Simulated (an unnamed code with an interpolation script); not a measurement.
# Density of states of Al₂ZnSe₄: LDA and G₀W₀

Al₂ZnSe₄ in the tetragonal space group I4̄; a = 5.503 Å and c = 10.900 Å. LDA levels and G₀W₀ quasiparticle levels, both computed with an electronic-structure code and interpolated to a dense mesh through Wannier functions; each level is drawn as a Gaussian (σ = 0.21 eV), and only the bands next to the gap are shown, the empty ones as far up as the interpolation can be trusted.

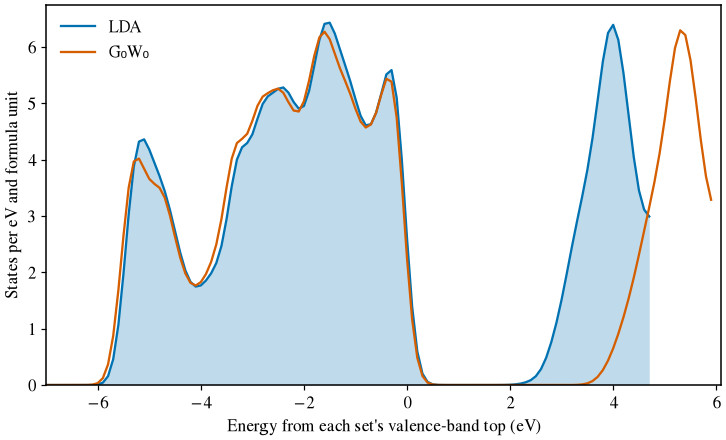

The quasiparticle correction widens the gap from 2.19 to 3.59 eV. The filled bands in the plot are 5.53 eV wide in LDA and 5.65 eV in G₀W₀. Basis and mesh are finite, so the G₀W₀ gap isn't fully converged. It also depends on the LDA levels that it starts from.

Measured cost of this study's runs, whether or not they are used above (LDA, Al2ZnSe4, 7 atoms, k-mesh 4×4×4, cutoff 420 eV), all on 1 × NVIDIA H100 80GB HBM3 (shared by up to 6 runs) with 2 threads of AMD EPYC 7R13 (Zen 3), shared host:

| run | empty bands | screening cutoff | frequencies | wall time |
| --- | --- | --- | --- | --- |
| SCF and Wannier overlaps | – | – | – | 3.2 min |
| G0W0 | 688 | 150 eV | contour deformation | 3.6 min |
